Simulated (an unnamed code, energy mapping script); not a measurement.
**EuS: exchange couplings from total energies**

Wanted: the magnetic order of EuS, its couplings and an estimate of its ordering temperature, by LDA+U (6 eV).

Calculated with the unnamed code; LDA with U = 6 eV on Eu f, ortho-atomic projectors; plane waves, U on orthogonalised atomic orbitals unless named otherwise, collinear spin, no spin–orbit coupling.

Experimental background.

“Crystal-field mediated electronic transitions of EuS up to 35 GPa” (2022, pmc:8786971) quotes from earlier work for EuS, NaCl-type (B1) (quoted from earlier work): ordering temperature (Curie temperature) 16.2 K [Literature value quoted in the introduction; the same 16.2 K is also printed for EuSe and …].

The database entry behind the starting cell differs from later determinations by our own check (0.1 to 0.3 % short, probably kX units), so it need not match the best structure at ambient conditions.

## 1. Set-up

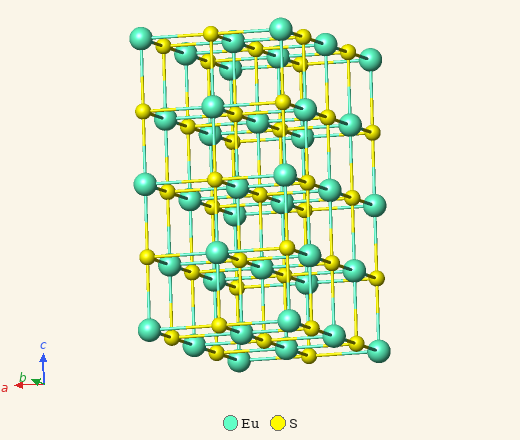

The cell as given, from a free direction (europium green, sulfur yellow). 1×2×2 cells are drawn. This picture shows the conventional cell, with its axes. Some periodic images of atoms are drawn too.

Structure file:

```cif
data_structure
_symmetry_space_group_name_H-M 'Fm-3m'
_symmetry_Int_Tables_number 225
_cell_length_a 5.9570
_cell_length_b 5.9570
_cell_length_c 5.9570
_cell_angle_alpha 90.000
_cell_angle_beta 90.000
_cell_angle_gamma 90.000
_cell_volume 211.39
loop_
_atom_site_label
_atom_site_type_symbol
_atom_site_symmetry_multiplicity
_atom_site_Wyckoff_symbol
_atom_site_fract_x
_atom_site_fract_y
_atom_site_fract_z
_atom_site_occupancy
Eu1 Eu 4 a 0.00000 0.00000 0.00000 1
S1 S 4 b 0.50000 0.00000 0.00000 1
```

The U corrects the self-interaction that lets semilocal functionals spread d and f electrons too far. Its value here is typed, not computed.

## 2. A run to fix the orbital filling

A corrected shell can settle in several orbital fillings. One parallel run, with an occupation width a fifth wider than the orders use, therefore is to supply the occupation matrices. All orders start from them.

The input, input.yaml:

```yaml
crystal:
  lattice:
    - [0.0, 2.9785, 2.9785]
    - [2.9785, 0.0, 2.9785]
    - [2.9785, 2.9785, 0.0]
  atoms:
    - { symbol: Eu, position: [0.0, 0.0, 0.0], spin: 7.0 }
    - { symbol: S, position: [0.5, 0.5, 0.5] }
magnetization:
  spin_polarized: true
kpoints:
  mp_grid: { grid: [8, 8, 8] }
hamiltonian:
  xc: lda
  hubbard:
    sites: [{ species: Eu, l: f, u_eff: 6.0 }]
    projectors: ortho-atomic
scf:
  occupations: { method: fermi_dirac, width: 0.06 }
output:
  eigenvalues: true
```

Run with:

```sh
> dft run input.yaml --threads 4 --pin off --max-ram 8192MiB --backend cpu --events-out ev --progress --plain --runs-dir out
```

Numbers of over 12 decimals in the logs are rounded to 6 here.

The log of the run:

```text
Engine: dft, aarch64-unknown-linux-gnu
Pseudopotentials: kind: paw
Pseudopotential: Eu, paw, valence charge 17, recommended cutoff 420 eV (normal), Eu.paw
Pseudopotential: S, paw, valence charge 6, recommended cutoff 420 eV (normal), S.paw
Functional definition: SPW92
  exchange = slater_x
  correlation = pw_c
Crystal: 2 atoms, lattice volume = 52.847 Å³
Basis set: ecut = 420 eV, 1037 PW (Γ)
Bands: 22, of which v1, the nominal top of the filled ones, is band 12 counted from 1 (11 counted from 0)
Symmetry: 48 space group operations
Space group: Fm-3m (ITA 225), of the structure as read, at distance tolerance 3.8e-5 Å
Magnetic group: BNS 225.116 (UNI 1618), of the structure as read, at distance tolerance 3.8e-5 Å
k-points: 29 of 512
Non-local potential: Eu, projectors of the file, l = 0: 3, l = 1: 2, l = 2: 2, l = 3: 3
Non-local potential: S, projectors of the file, l = 0: 2, l = 1: 2, l = 2: 2
PAW form: soft (Blöchl's): semilocal exchange-correlation on the pseudo side does not see the compensation charge
PAW frozen core: Eu, regenerated for the run's functional, and the local potential with it (the file was generated under x = pbe(κ = 0.804, μ = 0.219515), c = pbe(β = 0.066725))
PAW frozen core: S, regenerated for the run's functional, and the local potential with it (the file was generated under x = pbe(κ = 0.804, μ = 0.219515), c = pbe(β = 0.066725))
PAW one-centre angular grid: Eu, 590 points (default); XC on 64 Gauss nodes
PAW one-centre angular grid: S, 110 points (default); XC on 64 Gauss nodes
Initial density: superposition of atomic densities (chi_scale 0.1, normalization cell)
Initial wavefunctions: pseudopotential atomic-orbital guess
Functional: x = slater, c = lda
SCF iter   1: F=—  HF=-9437.814572 eV  |F-HF|=—  |Δ(HF+E_count)|=         —  Δρ=5.74e-2 (↑5.74e-2 ↓3.41e-2)  dr2=2.12e0  dr2_m=5.36e-1  M=6.990 μB ∫|m|=7.069 μB  β_m=0.30  ethr=3.10e-3  ⟨swp⟩=5.9  Hψ=6531  notcnv=0  defer=4
preconditioner: auto → none  [insulator: Δε(μ)=0.157 eV  Ē_g=14.497 eV  σ=0.060 eV  W_gap=0.53  n_scr=14 (ndim 8)  ℏωp=23.4 eV  f_vac=0.000  D(μ)=0.23/eV (n_scr^D=0)  ε∞_Penn≈3.6]
SCF iter   2: F=—  HF=-9438.104132 eV  |F-HF|=—  |Δ(HF+E_count)|=   2.90e-1  Δρ=2.78e-2 (↑2.78e-2 ↓1.97e-2)  dr2=2.86e-1  dr2_m=2.02e-1  M=6.991 μB ∫|m|=7.085 μB  β_m=0.38  ethr=3.10e-3  ⟨swp⟩=3.2  Hψ=3360  notcnv=0
preconditioner: auto → Kerker (q_TF=auto, 2.375 Å⁻¹)  [metal: Δε(μ)=0.096 eV  Ē_g=14.268 eV  σ=0.060 eV  W_gap=0.36  n_scr=14 (ndim 8)  ℏωp=23.4 eV  f_vac=0.000  D(μ)=0.17/eV (n_scr^D=0)]
spin=Collinear: Kerker preconditioning applied to the charge; magnetization (m = ρ↑ − ρ↓) channel mixes plain (no charge-response kernel on spin).
[...]
preconditioner: auto → none  [insulator: Δε(μ)=0.512 eV  Ē_g=14.068 eV  σ=0.060 eV  W_gap=0.97  n_scr=14 (ndim 8)  ℏωp=23.4 eV  f_vac=0.000  D(μ)=0.00/eV (n_scr^D=0)  ε∞_Penn≈3.8]
SCF iter   2: F=—  HF=-9439.255421 eV  |F-HF|=—  |Δ(HF+E_count)|=   7.09e-6  Δρ=1.21e-4 (↑1.21e-4 ↓3.67e-5)  dr2=1.20e-5  dr2_m=1.04e-6  M=7.000 μB ∫|m|=7.122 μB  β_m=0.30  ethr=5.61e-9  ⟨swp⟩=2.8  Hψ=2342  notcnv=0
iter 3 met the thresholds in force, and the SCF goes on: an eigenvalue changes by 0.55 meV, over its tolerance of 0.50 meV (output.eigenvalues, Limitations)
SCF iter   3: F=-9439.255417 eV  HF=-9439.255417 eV  |F-HF|=2.18e-8  |Δ(HF+E_count)|=   4.79e-6  Δρ=1.35e-5 (↑1.35e-5 ↓1.10e-5)  dr2=6.25e-8  dr2_m=4.63e-8  M=7.000 μB ∫|m|=7.122 μB  β_m=0.29  ethr=4.35e-10  ⟨swp⟩=3.8  Hψ=5666  notcnv=0
SCF iter   4: F=-9439.255417 eV  HF=-9439.255417 eV  |F-HF|=1.11e-8  |Δ(HF+E_count)|=   3.74e-9  Δρ=8.74e-6 (↑8.74e-6 ↓7.59e-6)  dr2=1.06e-8  dr2_m=2.15e-8  M=7.000 μB ∫|m|=7.122 μB  ethr=2.72e-10  ⟨swp⟩=1.1  Hψ=3162  notcnv=0
SCF 1 converged in 4 iterations: F = -9439.255417 eV  dr2 = 1.06e-8
[...]
SCF converged after 12 iterations (8 of them in the search for the orbital order of the open f shells)
an eigenvalue changed by more than its tolerance at an iteration that met the thresholds in force, so the SCF went on 1 time: the last check found none over its tolerance
Magnetization: 7.0000 μB (15.0000 up, 8.0000 down)
Absolute magnetization: 7.1221 μB (∫|ρ↑−ρ↓|, with the PAW one-centre terms)
Spin contamination: 0.0082 ħ² per cell (⟨S²⟩ above its minimum at these occupations)
Per-site moments (μB) at R_I (Å): [(6.866753, 1.22863125), (-0.057020, 1.22863125)]
Free energy (F): -9439.255417 eV
Harris-Foulkes:  -9439.255417 eV  (|F-HF|=1.11e-8)
Internal energy: -9439.255341 eV  (E = F + TS)
E sigma→0 (E₀):  -9439.255379 eV
Entropy (-TS):   -0.000076 eV (-0.038 meV/atom)
Fermi energy:    9.017215 eV
--- Per-component energies (eV) ---
  E_band       = -23.445279
  E_kinetic    = 457.296965
  E_local      = -2175.041510  (includes V_loc(G=0)·N_el)
  E_nonlocal   = 517.456096
  E_hartree    = 862.811186
  E_xc         = -271.473600
  E_vxc        = -289.665292  (∫ρ·V_xc dr)
  E_hubbard    = 0.180278  (on-site DFT+U / exact-exchange correction)
  E_vhub       = -20.528779  (the Hubbard potential's part of the band-sum identity)
  E_paw        = -6762.128161  (= ΣΔE_a)
  E_vpaw       = -238.584909  (= ΣTr[D̂ρ^β])
  E_aug_tail   = 0.000001  (compensation charges beyond the density's cutoff)
  E_ewald      = -2069.644683
  E_core_change = 1.288086  (= ΣΔE_core)
  E_smearing   = -0.000076  (= −TS)
  E_closure    = 0.000000  (closes the sum)
  Σ components = -9439.255417   (vs F -9439.255417, Δ=0.00e0)
--- Band table (eV; the first three rows and the last of 58) ---
  k-point 0 ↑: bands = [... 8 lower, 7.6281, 7.8244, 7.8244, 7.8244, 8.7665, 8.7665, 8.7665, 10.8313, ... 6 higher]
  k-point 1 ↑: bands = [... 8 lower, 7.6387, 7.7999, 7.7999, 7.8252, 8.3704, 8.4964, 8.4964, 11.1757, ... 6 higher]
  k-point 2 ↑: bands = [... 8 lower, 7.6622, 7.7473, 7.7473, 7.8271, 7.9967, 8.0878, 8.0878, 11.5141, ... 6 higher]
  k-point 28 ↓: bands = [... 8 lower, 12.3089, 12.3089, 14.3025, 14.9483, 16.0957, 17.7732, 17.7732, 18.0779, ... 6 higher]
Occupation matrices written to <dir>
```

Wall time 2.6 s (4 threads of Arm Neoverse V2, shared host); peak memory 0.4 GiB; 8.8 s of CPU time.

Reading the cycles: dr2 is the Hartree energy of the density residual (eV), the measure of convergence; HF is the Harris–Foulkes estimate of the energy, which meets the free energy F at convergence.

Read from the output:

* final state: ferromagnetic
* electrons in the corrected shells: 6.963 e
* largest moment: 6.867 μB

## 3. Run 1 (parallel; cell A, 4 atoms)

Each cell gets its own parallel run on the same mesh, so that most of the mesh error cancels in the differences.

The input, input.yaml:

```yaml
crystal:
  lattice:
    - [0.0, -2.9785, -2.9785]
    - [0.0, 2.9785, -2.9785]
    - [5.957, 0.0, 0.0]
  atoms:
    - { symbol: Eu, position: [0.5, 0.5, 0.5], spin: 7.0 }
    - { symbol: Eu, position: [0.0, 0.0, 0.0], spin: 7.0 }
    - { symbol: S, position: [0.5, 0.5, 0.0] }
    - { symbol: S, position: [0.0, 0.0, 0.5] }
magnetization:
  spin_polarized: true
kpoints:
  mp_grid: { grid: [6, 6, 5] }
hamiltonian:
  xc: lda
  hubbard:
    sites:
      - { species: Eu, l: f, u_eff: 6.0 }
      - { site: 0, l: f, u_eff: 6.0, starting_ns: [{ spin: up, occupation_matrix: eu1_major }, { spin: down, occupation_matrix: eu1_minor }] }
      - { site: 1, l: f, u_eff: 6.0, starting_ns: [{ spin: up, occupation_matrix: eu1_major }, { spin: down, occupation_matrix: eu1_minor }] }
    projectors: ortho-atomic
    occupation_matrices:
      eu1_major:
        matrix:
          - [0.991, 0.0, 0.0, 0.0, 0.0, 0.0, 0.0]
          - [0.0, 0.993, 0.0, 0.0, 0.0, 0.001, 0.0]
          - [0.0, 0.0, 0.993, 0.0, 0.0, 0.0, -0.001]
          - [0.0, 0.0, 0.0, 0.994, 0.0, 0.0, 0.0]
          - [0.0, 0.0, 0.0, 0.0, 0.994, 0.0, 0.0]
          - [0.0, 0.001, 0.0, 0.0, 0.0, 0.992, 0.0]
          - [0.0, 0.0, -0.001, 0.0, 0.0, 0.0, 0.992]
      eu1_minor:
        matrix:
          - [0.003, 0.0, 0.0, 0.0, 0.0, 0.0, 0.0]
          - [0.0, 0.002, 0.0, 0.0, 0.0, -0.001, 0.0]
          - [0.0, 0.0, 0.002, 0.0, 0.0, 0.0, 0.001]
          - [0.0, 0.0, 0.0, 0.001, 0.0, 0.0, 0.0]
          - [0.0, 0.0, 0.0, 0.0, 0.001, 0.0, 0.0]
          - [0.0, -0.001, 0.0, 0.0, 0.0, 0.002, 0.0]
          - [0.0, 0.0, 0.001, 0.0, 0.0, 0.0, 0.002]
scf:
  occupations: { method: fermi_dirac, width: 0.05 }
output:
  eigenvalues: true
```

The log of the run:

```text
Warning: crystal.symmetry: narrowed to the stabiliser of the occupation matrices — unitary ops 32 → 16; lowered by the specified shells (site 0, l: f), (site 1, l: f); largest admitted image defect 4.4e-16, smallest excluded 4.8e-4 — at a rounding scale rather than a splitting's, so precision (not physics) most likely lowered the group: (i) a fixed point transcribed at too few decimals — re-emit the block at full precision (to 7 decimals or more, rounded to nearest) from a symmetrised source (a converged report's `n_mat` / `n_mat_spinor`) (of a frozen-density pass: in the run whose state it reads); [rest of the remark cut]
[...]
Crystal: 4 atoms, lattice volume = 105.695 Å³
Basis set: ecut = 420 eV, 2071 PW (Γ)
Bands: 36, of which v1, the nominal top of the filled ones, is band 23 counted from 1 (22 counted from 0)
Symmetry: 16 space group operations
k-points: 39 of 180
[...]
Starting moments: Σ|m| = 14 μB on 2 of 4 sites
[...]
SCF iter   1: F=—  HF=-18875.784739 eV  |F-HF|=—  |Δ(HF+E_count)|=         —  Δρ=2.87e-1 (↑2.87e-1 ↓2.13e-1)  dr2=6.21e0  dr2_m=6.02e1  M=14.000 μB ∫|m|=14.466 μB  β_m=1.00  ethr=3.10e-3  ⟨swp⟩=5.9  Hψ=10820  notcnv=0
[...]
spin=Collinear: Resta preconditioning applied to the charge; magnetization (m = ρ↑ − ρ↓) channel mixes plain (no charge-response kernel on spin).
SCF iter   2: F=—  HF=-18861.514984 eV  |F-HF|=—  |Δ(HF+E_count)|=    1.43e1  Δρ=4.93e-2 (↑4.93e-2 ↓2.01e-2)  dr2=1.55e0  dr2_m=1.02e0  M=14.000 μB ∫|m|=14.337 μB  β_m=1.00  ethr=3.10e-3  ⟨swp⟩=4.1  Hψ=7889  notcnv=0  defer=216
[...]
SCF iter   5: F=—  HF=-18876.303643 eV  |F-HF|=—  |Δ(HF+E_count)|=    4.35e0  Δρ=5.62e-3 (↑1.43e-3 ↓5.62e-3)  dr2=1.51e-2  dr2_m=1.16e-2  M=14.000 μB ∫|m|=14.261 μB  β_m=0.30  ethr=6.76e-5  ⟨swp⟩=3.6  Hψ=6911  notcnv=0  defer=218
[...]
spin-set hold released at iteration 5 (site moments contracting): the magnetisation degrees of freedom join the quasi-Newton model from the next iteration; the mixer history was flushed
SCF iter   6: F=—  HF=-18877.491866 eV  |F-HF|=—  |Δ(HF+E_count)|=    1.19e0  Δρ=5.23e-3 (↑3.52e-3 ↓5.23e-3)  dr2=2.15e-3  dr2_m=1.83e-2  M=14.000 μB ∫|m|=14.252 μB  β_m=0.60  ethr=3.27e-5  ⟨swp⟩=4.3  Hψ=6178  notcnv=0  defer=219
[...]
SCF iter  11: F=-18878.509964 eV  HF=-18878.509964 eV  |F-HF|=7.37e-9  |Δ(HF+E_count)|=   4.62e-7  Δρ=8.04e-6 (↑8.04e-6 ↓1.52e-6)  dr2=3.05e-8  dr2_m=2.03e-8  M=14.000 μB ∫|m|=14.244 μB  ethr=2.17e-10  ⟨swp⟩=13.1  Hψ=14202  notcnv=0
SCF 1 converged in 11 iterations: F = -18878.509964 eV  dr2 = 3.05e-8
[...]
SCF converged after 11 iterations
Magnetization: 14.0000 μB (30.0000 up, 16.0000 down)
Absolute magnetization: 14.2435 μB (∫|ρ↑−ρ↓|, with the PAW one-centre terms)
[...]
Per-site moments (μB) at R_I (Å): [(6.866797, 1.22863125), (6.866797, 1.22863125), (-0.056848, 1.22863125), (-0.056848, 1.22863125)]
Free energy (F): -18878.509964 eV
[...]
Internal energy: -18878.509881 eV  (E = F + TS)
E sigma→0 (E₀):  -18878.509922 eV
Entropy (-TS):   -0.000083 eV (-0.021 meV/atom)
Fermi energy:    9.013808 eV
[...]
--- Specified on-site occupations, and those of the state reported ---
  electrons in the specified blocks: 13.9240 specified, 13.9263 found
  site 0 (l=f) ↓: largest change of an orbital's occupation 0.0009; electrons 0.0130 specified, 0.0117 found; spectral distance 0.0010
[...]
site 0 (l=f) ↑: largest change of an orbital's occupation 0.0008; electrons 6.9490 specified, 6.9514 found; spectral distance 0.0012
[...]
--- Band table (eV; the first three rows and the last of 78) ---
  k-point 0 ↑: bands = [... 19 lower, 7.7643, 7.7643, 7.7921, 7.8252, 7.8252, 7.8255, 8.3595, 8.3595, ... 9 higher]
  k-point 1 ↑: bands = [... 19 lower, 7.7583, 7.7589, 7.7661, 7.8098, 7.8098, 7.8133, 8.3195, 8.3548, ... 9 higher]
  k-point 2 ↑: bands = [... 19 lower, 7.7545, 7.7545, 7.7753, 7.7753, 7.7829, 7.8148, 7.9626, 8.3676, ... 9 higher]
  k-point 38 ↓: bands = [... 19 lower, 13.1603, 14.2439, 14.2439, 15.0244, 15.0244, 16.0923, 16.0923, 17.0429, ... 9 higher]
Occupation matrices written to <dir>
```

Elapsed: 5.6 s, on 4 threads; peak memory 0.58 GiB; 20 s of CPU time.

Spin moment in the sphere by atom:

```csv
atom,spin moment in the sphere (μB)
Eu1,6.87
Eu2,6.87
S3,-0.06
S4,-0.06
```

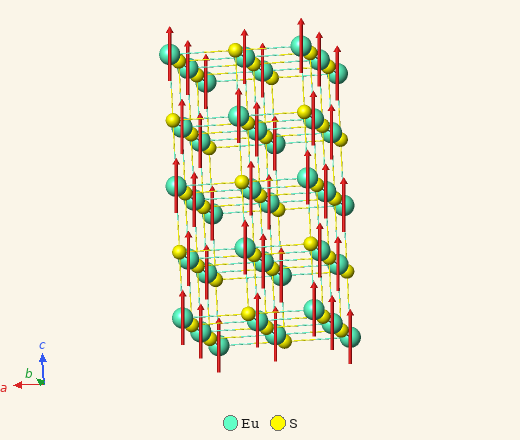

Spin moment in the sphere as arrows, the longest 6.87 μB. Up and down stand for the sign. Arrows give size and sign along the axis of quantisation, drawn up and down the page. 1×2×2 conventional cells are drawn. Some periodic images of atoms are drawn too.

The run ends ferromagnetic.

## 4. Order 2: compensated +−, cell A of 4 atoms

This order reverses 8 of the 12 neighbours at 4.21 Å, 0 of the 6 neighbours at 5.96 Å and 16 of the 24 neighbours at 7.30 Å, counted for an average magnetic atom.

Changes to input.yaml since step 3:

```diff
@@ -7,3 +7,3 @@
     - { symbol: Eu, position: [0.5, 0.5, 0.5], spin: 7.0 }
-    - { symbol: Eu, position: [0.0, 0.0, 0.0], spin: 7.0 }
+    - { symbol: Eu, position: [0.0, 0.0, 0.0], spin: -7.0 }
     - { symbol: S, position: [0.5, 0.5, 0.0] }
@@ -20,3 +20,3 @@
       - { site: 0, l: f, u_eff: 6.0, starting_ns: [{ spin: up, occupation_matrix: eu1_major }, { spin: down, occupation_matrix: eu1_minor }] }
-      - { site: 1, l: f, u_eff: 6.0, starting_ns: [{ spin: up, occupation_matrix: eu1_major }, { spin: down, occupation_matrix: eu1_minor }] }
+      - { site: 1, l: f, u_eff: 6.0, starting_ns: [{ spin: up, occupation_matrix: eu1_minor }, { spin: down, occupation_matrix: eu1_major }] }
     projectors: ortho-atomic
```

The log of the run:

```text
[...]
Crystal: 4 atoms, lattice volume = 105.695 Å³
Basis set: ecut = 420 eV, 2071 PW (Γ)
Bands: 36, of which v1, the nominal top of the filled ones, is band 23 counted from 1 (22 counted from 0)
Symmetry: 8 space group operations
k-points: 39 of 180
[...]
Starting moments: Σ|m| = 14 μB on 2 of 4 sites
[...]
SCF iter   1: F=—  HF=-18875.999505 eV  |F-HF|=—  |Δ(HF+E_count)|=         —  Δρ=2.53e-1 (↑2.53e-1 ↓2.53e-1)  dr2=6.26e0  dr2_m=6.03e1  M=0.000 μB ∫|m|=14.304 μB  β_m=1.00  ethr=3.10e-3  ⟨swp⟩=5.9  Hψ=5686  notcnv=0  defer=5
[...]
SCF iter  12: F=-18878.495882 eV  HF=-18878.495882 eV  |F-HF|=2.13e-9  |Δ(HF+E_count)|=   3.11e-8  Δρ=1.27e-6 (↑1.27e-6 ↓1.27e-6)  dr2=2.39e-9  dr2_m=6.49e-10  M=0.000 μB ∫|m|=14.077 μB  ethr=2.17e-10  ⟨swp⟩=16.1  Hψ=8010  notcnv=0
SCF 1 converged in 12 iterations: F = -18878.495882 eV  dr2 = 2.39e-9
[...]
SCF converged after 12 iterations
Magnetization: 0.0000 μB (23.0000 up, 23.0000 down)
Absolute magnetization: 14.0765 μB (∫|ρ↑−ρ↓|, with the PAW one-centre terms)
[...]
Per-site moments (μB) at R_I (Å): [(6.860370, 1.22863125), (-6.860370, 1.22863125), (0.019871, 1.22863125), (-0.019871, 1.22863125)]
Free energy (F): -18878.495882 eV
[...]
Internal energy: -18878.495878 eV  (E = F + TS)
E sigma→0 (E₀):  -18878.495880 eV
Entropy (-TS):   -0.000004 eV (-0.001 meV/atom)
Fermi energy:    9.011840 eV
[...]
--- Specified on-site occupations, and those of the state reported ---
  electrons in the specified blocks: 13.9240 specified, 13.9319 found
[...]
--- Band table (eV; the first three rows and the last of 78) ---
  k-point 0 ↑: bands = [... 19 lower, 7.9771, 8.4301, 8.5452, 8.5452, 9.4579, 10.9967, 11.4547, 11.4547, ... 9 higher]
  k-point 1 ↑: bands = [... 19 lower, 7.9135, 8.1063, 8.4898, 8.4898, 9.5895, 11.2427, 11.4261, 11.8833, ... 9 higher]
  k-point 2 ↑: bands = [... 19 lower, 7.8017, 7.9150, 8.4286, 8.4286, 9.9268, 10.7069, 11.9425, 12.5789, ... 9 higher]
  k-point 38 ↓: bands = [... 19 lower, 7.8195, 7.8195, 7.8395, 7.9704, 11.3230, 11.3230, 13.0331, 13.0331, ... 9 higher]
Occupation matrices written to <dir>
```

Run time: 2.7 s. Hardware: 4 threads; peak memory 0.58 GiB; 10 s of CPU time.

Spin moment in the sphere by atom:

```csv
atom,spin moment in the sphere (μB)
Eu1,6.86
Eu2,-6.86
S3,0.02
S4,-0.02
```

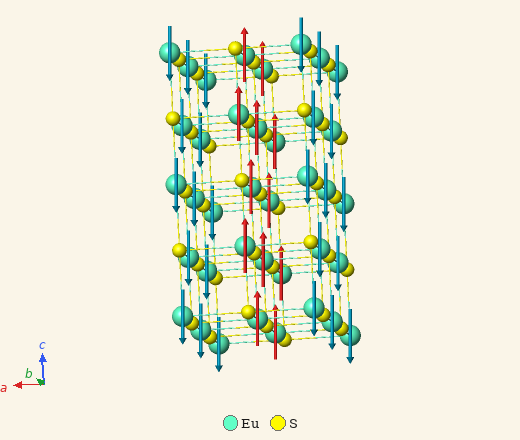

Spin moment in the sphere as arrows, the longest 6.86 μB. Up and down stand for the sign. Arrows give size and sign along the axis of quantisation, drawn up and down the page. The two directions have two colours. 1×2×2 conventional cells are drawn. Some periodic images of atoms are drawn too.

The run ends antiferromagnetic, 7.02 meV a magnetic atom above the parallel order of its cell.

(Continued in part 2 of 3.)

[Logs and program files are shortened in this print: banners, set-up blocks, solver, clock and traceback lines can be left out without a mark of their own.]

[Logs are printed without paths, hosts, clocks, repeated set-up lines and the standing remarks that a program may print on its own settings, such as how far it seeks lower states.]

[Hosts, paths, dates, database ids (printed as entryN), source tags and the programs' standing remarks are cut or masked in the printed files.]

[Where a cell is said to come from a database of computed structures, the database is the Materials Project.]
